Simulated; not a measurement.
# Vibrational spectrum of crystalline MgO

Periclase (MgO), cubic, space group Fm3̄m (No. 225), a = 4.214 Å. The plot shows phonons computed with PBEsol by linear response on a 4 × 4 × 4 mesh of wavevectors (a plane-wave cutoff of 420 eV and 8 × 8 × 8 k-points), at the computed lattice constants.

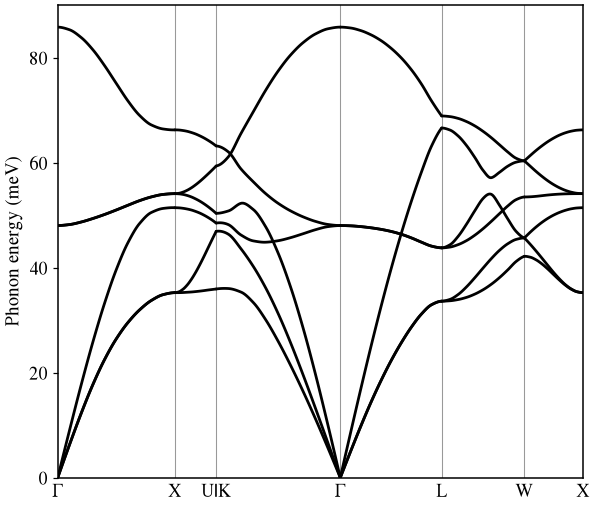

With two atoms in the primitive cell there are six branches, three of them acoustic. The highest frequency on these lines is 85.8 meV, at Γ. Along Γ–X, for example, the two lowest branches coincide: they are the transverse acoustic pair, which reaches 35.3 meV at X. The slopes of the acoustic branches next to Γ give speeds of sound towards X of 6.4 km/s for the two transverse waves and 9.1 km/s for the longitudinal one. Close to Γ the long-range electric field of the longitudinal optical vibrations matters: towards X the highest mode starts at 85.8 meV, while without that field no zone-centre mode would lie above 48.0 meV.

Measured cost: 24 s on 4 threads of Intel Xeon Platinum 8259CL at 2.50GHz (Skylake/Cascade Lake), shared host (DFPT phonons, PBEsol, MgO, 2 atoms, k-mesh 8×8×8, cutoff 420 eV, q-mesh 4×4×4).
